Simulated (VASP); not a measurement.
# SnS: electron bands, by element

SnS, cubic, space group Fm3̄m (No. 225), a = 5.800 Å. Calculated in VASP with the LDA functional and spin–orbit coupling (a plane-wave cutoff of 350 eV and 6 × 6 × 6 k-points). The size of the dots shows how much of each state lies on each element, as shares of the weight projected on atoms.

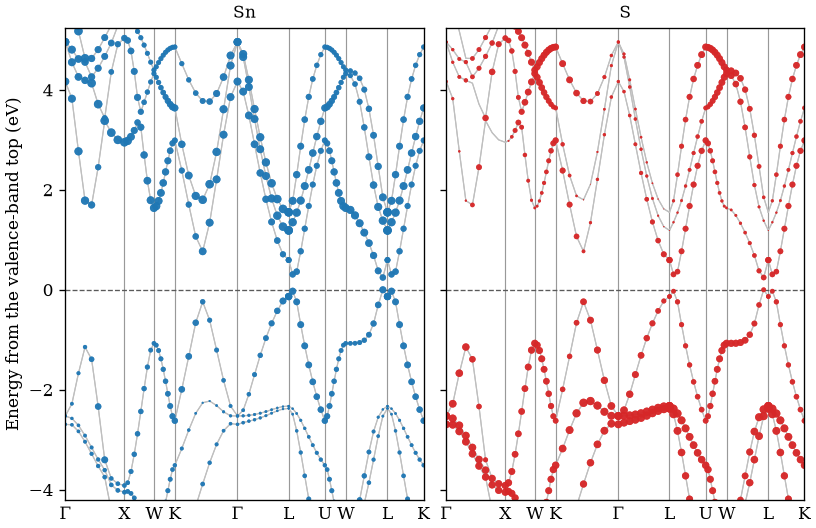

At the valence-band top, between L and W (about 11 % of the way from L), 68 % of the weight lies on Sn and 32 % on S. At the conduction-band bottom, between L and W (about 11 % of the way from L), 57 % of the weight lies on Sn and 43 % on S. Both band edges lie between L and W (about 11 % of the way from L) on this path. The gap is 0.25 eV and direct on this path, to within 0.01 eV. Gaps from LDA tend to fall short of measured ones, often by a third or more.

Run time: 67 s on 4 MPI ranks of AMD EPYC 7R43 (Zen 3), shared host (VASP, SCF and bands, LDA, spin-orbit, SnS, 2 atoms, k-mesh 6×6×6, cutoff 350 eV).
